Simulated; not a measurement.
# How the magnetic order of MnF₂ melts

MnF₂, tetragonal, space group P4₂/mnm (No. 136), with a = 4.874 Å and c = 3.311 Å. Classical Heisenberg spins (576 of them), simulated by Monte Carlo with exchange couplings computed with PBEsol with a Hubbard term (U − J = 4.0 eV on Mn, a chosen value on which the result depends).

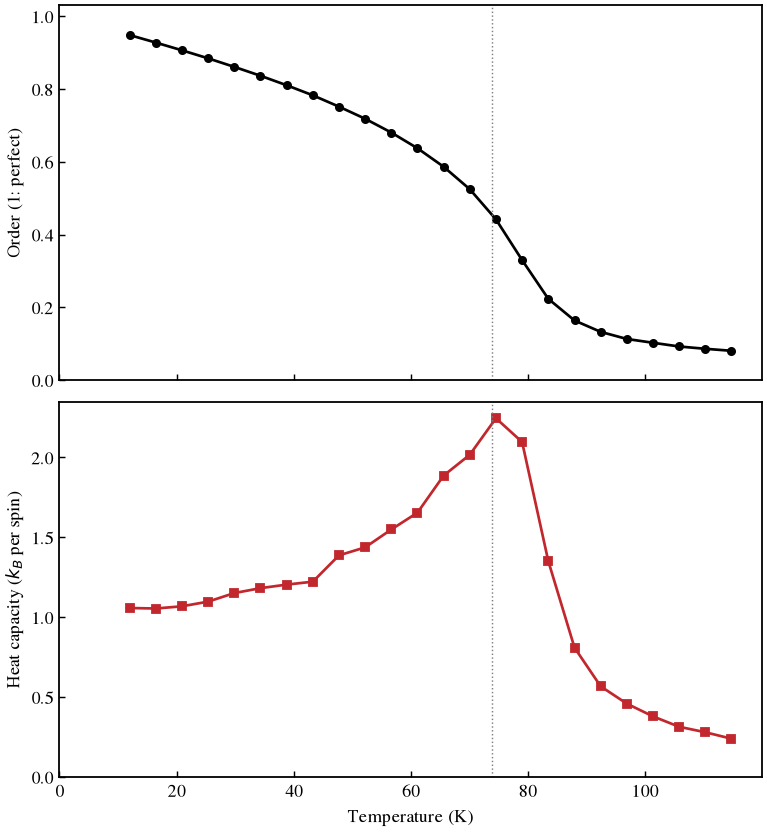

The heat capacity peaks near 74 K, where the antiferromagnetic order breaks down; the grid of temperatures makes this uncertain by some 4 K. Mean-field theory with the same couplings puts the transition at 101 K, about 40 % higher, because it leaves out the fluctuations of neighbouring spins. The measured transition lies at 67 K. Above the peak a little order remains because the simulated piece of crystal is finite, and the scatter of the points is statistical. Towards low temperature the heat capacity tends to one k_B per spin, not to zero: the spins are classical vectors.

Run time: 3.5 min on 4 threads of Arm Neoverse V2, shared host (SCF, exchange couplings and bands, from a saved state, PBEsol+U, spin-polarised, MnF2, 6 atoms, k-mesh 6×6×10, cutoff 420 eV). The earlier runs whose files it reads are not counted.
